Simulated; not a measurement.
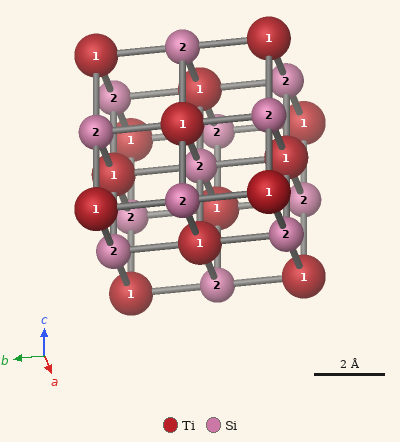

Fig. 1: The structure (ball-and-stick view of the cell 4 times as large as that of the calculation, set on its symmetry axes, seen at an oblique angle; atoms are numbered from 1 in the order of the input).

## Single-point calculation of TiSi

TiSi (Fm-3m, 2 atoms in the cell), computed with DFT, PBE, plane waves, PAW, Ueff = 40 eV on Ti d, no spin polarisation.

The structure was made by swapping elements on the sites of another compound; it need not be a known phase. Some settings of this run were made unusual or wrong on purpose. Figures and captions count atoms from 1; the log counts them from 0 in places.

**The input**
```yaml
crystal:
  lattice:
    - [0.0, 2.5466265099, 2.5466265099]
    - [2.5466265099, 0.0, 2.5466265099]
    - [2.5466265099, 2.5466265099, 0.0]
  atoms:
    - { symbol: Ti, position: [0.0, 0.0, 0.0] }
    - { symbol: Si, position: [0.5, 0.5, 0.5] }
basis:
  ecutwfc: 420
kpoints:
  mp_grid: { grid: [14, 14, 14] }
hamiltonian:
  xc: pbe
  hubbard: { sites: [{ species: Ti, l: d, u_eff: 40.0 }] }
scf:
  occupations: { method: gaussian, width: 0.1 }
  max_iter: 80
output:
  forces: true
  eigenvalues: true
  stress: true
```

Command:
```bash
dft run input.yaml --threads 1 --pin off --max-ram 2560MiB --backend cpu --events-out ev --progress --plain --runs-dir out
```

**What the program printed**
```
Ti: projections on atomic orbitals take those of the free atom [Ne] 3s2 3p6 3d2 4s2, of charge +0.00 (hamiltonian.pseudopotentials.projection_atoms); the dataset's partial waves leave at most 4.1e-7 of an orbital's norm unspanned inside its sphere
Si: projections on atomic orbitals take those of the free atom [Ne] 3s2 3p2, of charge +0.00 (hamiltonian.pseudopotentials.projection_atoms); the dataset's partial waves leave at most 6.1e-8 of an orbital's norm unspanned inside its sphere
Engine: dft, aarch64-unknown-linux-gnu
Pseudopotentials: kind: paw
Pseudopotential: Ti, paw, valence charge 12, recommended cutoff 420 eV (normal), Ti.paw
Pseudopotential: Si, paw, valence charge 4, recommended cutoff 420 eV (normal), Si.paw
Functional definition: PBE
  parameter kappa = 0.804
  parameter beta = 0.06672455060314922
  exchange = pbe_x(kappa = kappa, mu = beta*pi^2/3)
  correlation = pbe_c(beta = beta)
Crystal: 2 atoms, lattice volume = 33.031 Å³
Basis set: ecut = 420 eV, 645 PW (Γ), exchange–correlation on 50×50×50 points (8 copies of the dense FFT grid, shifted against one another)
Bands: 12, of which v1, the nominal top of the filled ones, is band 8 counted from 1 (7 counted from 0)
Symmetry: 48 space group operations
Space group: Fm-3m (ITA 225), of the structure as read, at distance tolerance 3.2e-5 Å
k-points: 104 of 2744
Non-local potential: Ti, projectors of the file, l = 0: 3, l = 1: 2, l = 2: 3, l = 3: 1
Non-local potential: Si, projectors of the file, l = 0: 2, l = 1: 2, l = 2: 2
PAW form: soft (Blöchl's): semilocal exchange-correlation on the pseudo side does not see the compensation charge
PAW one-centre angular grid: Ti, 590 points (default); XC on 64 Gauss nodes
PAW one-centre angular grid: Si, 110 points (default); XC on 64 Gauss nodes
Initial density: superposition of atomic densities (chi_scale 0.1, normalization cell, long waves kept (reshape's long-wave potential 0.00 eV rms))
Initial wavefunctions: pseudopotential atomic-orbital guess
Functional: x = pbe(κ = 0.804, μ = 0.2195149727645171), c = pbe(β = 0.06672455060314922)
SCF iter   1: F=—  HF=-3115.541785 eV  |F-HF|=—  |Δ(HF+E_count)|=         —  Δρ=1.80e-1  dr2=1.74e1  ethr=3.10e-3  ⟨swp⟩=4.8  Hψ=7492  notcnv=0
preconditioner: auto → none  [insulator: Δε(μ)=1.476 eV  Ē_g=10.773 eV  σ=0.100 eV  W_gap=1.00  n_scr=8 (ndim 8)  ℏωp=18.3 eV  f_vac=0.000  D(μ)=0.00/eV (n_scr^D=0)  ε∞_Penn≈3.9]
SCF iter   2: F=—  HF=-3110.853924 eV  |F-HF|=—  |Δ(HF+E_count)|=    4.69e0  Δρ=5.25e-2  dr2=9.82e-1  ethr=3.10e-3  ⟨swp⟩=5.8  Hψ=5172  notcnv=0  defer=3
SCF iter   3: F=—  HF=-3112.149230 eV  |F-HF|=—  |Δ(HF+E_count)|=    1.30e0  Δρ=1.65e-2  dr2=3.28e-2  ethr=3.10e-3  ⟨swp⟩=6.0  Hψ=4205  notcnv=0  defer=2
SCF iter   4: F=—  HF=-3112.430611 eV  |F-HF|=—  |Δ(HF+E_count)|=   2.81e-1  Δρ=3.69e-3  dr2=4.13e-3  ethr=2.05e-4  ⟨swp⟩=6.3  Hψ=4823  notcnv=0  defer=4
SCF iter   5: F=—  HF=-3112.432193 eV  |F-HF|=—  |Δ(HF+E_count)|=   1.58e-3  Δρ=1.18e-3  dr2=5.34e-4  ethr=2.58e-5  ⟨swp⟩=3.0  Hψ=3322  notcnv=0  defer=4
SCF iter   6: F=—  HF=-3112.432260 eV  |F-HF|=—  |Δ(HF+E_count)|=   6.76e-5  Δρ=1.11e-4  dr2=4.98e-6  ethr=3.34e-6  ⟨swp⟩=3.4  Hψ=2951  notcnv=0  defer=2
SCF iter   7: F=—  HF=-3112.432259 eV  |F-HF|=—  |Δ(HF+E_count)|=   8.90e-7  Δρ=1.17e-5  dr2=7.17e-8  ethr=6.25e-10  ⟨swp⟩=9.8  Hψ=11118  notcnv=0
SCF iter   8: F=-3112.432259 eV  HF=-3112.432259 eV  |F-HF|=3.67e-10  |Δ(HF+E_count)|=   2.45e-8  Δρ=5.93e-7  dr2=5.45e-11  ethr=4.48e-10  ⟨swp⟩=3.6  Hψ=5495  notcnv=0
SCF 1 converged in 8 iterations: F = -3112.432259 eV  dr2 = 5.45e-11
  greatest PAW one-centre occupation: 1.000 electrons in one spin orbital (limit 2), on the Ti atom at site 0 (counted from 0), in its partial waves of l = 0
```

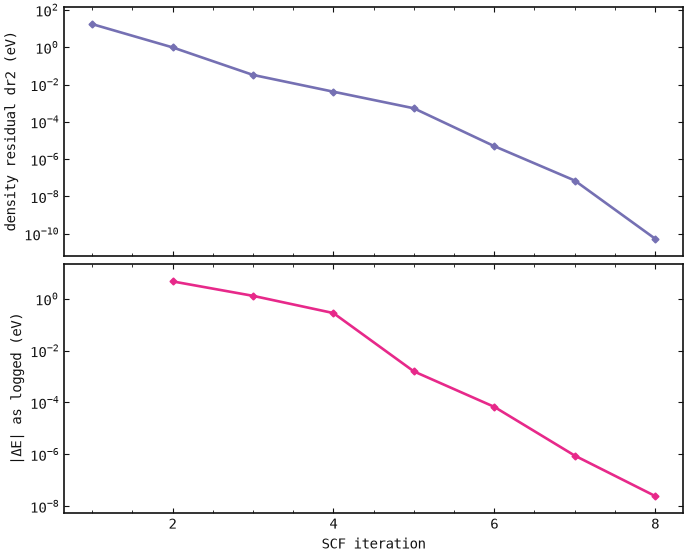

Fig. 2: Convergence of the self-consistent field: density residual dr2 and size of the energy change against the SCF iteration. The residual falls at every step.

```
SCF converged after 8 iterations
Free energy (F): -3112.432259 eV
Harris-Foulkes:  -3112.432259 eV  (|F-HF|=3.67e-10)
Internal energy: -3112.429292 eV  (E = F + TS)
E sigma→0 (E₀):  -3112.430776 eV
Entropy (-TS):   -0.002967 eV (-1.484 meV/atom)
Fermi energy:    16.065689 eV
--- Per-component energies (eV) ---
  E_band       = -214.995200
  E_kinetic    = 311.189721
  E_local      = -892.682260  (includes V_loc(G=0)·N_el)
  E_nonlocal   = 21.562841
  E_hartree    = 334.713368
  E_xc         = -156.745251
  E_vxc        = -173.711129  (∫ρ·V_xc dr)
  E_hubbard    = 1.961213  (on-site DFT+U / exact-exchange correction)
  E_vhub       = 1.924291  (the Hubbard potential's part of the band-sum identity)
  E_paw        = -1547.560392  (= ΣΔE_a)
  E_vpaw       = -152.705422  (= ΣTr[D̂ρ^β])
  E_aug_tail   = 0.000132  (compensation charges beyond the density's cutoff)
  E_ewald      = -1184.868664
  E_smearing   = -0.002967  (= −TS)
  E_closure    = -0.000000  (closes the sum)
  Σ components = -3112.432259   (vs F -3112.432259, Δ=0.00e0)
--- Forces (eV/Å), atoms counted from 1 ---
  atom   1  Ti    -0.00000000     0.00000000     0.00000000
  atom   2  Si    -0.00000000    -0.00000000    -0.00000000
  max |Σ_I F_I| component: 8.55e-31 eV/Å
--- Stress (GPa, compression-positive) ---
      103.614468      -0.000000       0.000000
       -0.000000     103.614468      -0.000000
        0.000000      -0.000000     103.614468
  P = ⅓ Tr σ = 103.6145 GPa (1036.145 kbar)
--- Band table (eV; the first three rows and the last of 104) ---
  k-point 0: bands = ["-55.4695", "-31.1877", "-31.1877", "-31.1877", "1.6574", "15.8662", "15.8662", "15.8662", "19.9918", "19.9918", "19.9918", "21.5588"]
  k-point 1: bands = ["-55.4692", "-31.1895", "-31.1879", "-31.1879", "1.7485", "15.3413", "15.8385", "15.8385", "19.5466", "20.0727", "20.0727", "22.2724"]
  k-point 2: bands = ["-55.4682", "-31.1946", "-31.1886", "-31.1886", "2.0217", "14.0939", "15.7731", "15.7731", "18.9237", "20.2440", "20.2440", "22.2944"]
  k-point 103: bands = ["-55.4628", "-31.2127", "-31.2080", "-31.1988", "8.0945", "9.2573", "10.1350", "10.4026", "19.0242", "19.3846", "20.7483", "21.5951"]
Occupation matrices written to [file]
```

**Outcome**

| quantity | value |
| --- | --- |
| outcome | converged |
| space group (tolerance 0.01 Å) | Fm-3m (225) |
| electrons treated | 16 |
| free energy | −3112.4323 eV |
| Fermi energy | 16.066 eV |
| gap on the k-point mesh | none (metallic) |
| pressure | 103.61 GPa |
| largest force (length of the vector) | under 0.001 eV/Å |
| hardware | 1 thread of Arm Neoverse V2, 24 GiB of memory available, shared host |
| wall time | 4.3 s |
| peak memory | 0.34 GiB |

**Diagnosis**

The input was spoiled on purpose: an enormous or negative U (`hamiltonian.hubbard`). Such a U drives the occupations to unphysical values. The run converged all the same; its numbers are those of the faulty input and shouldn't be used.
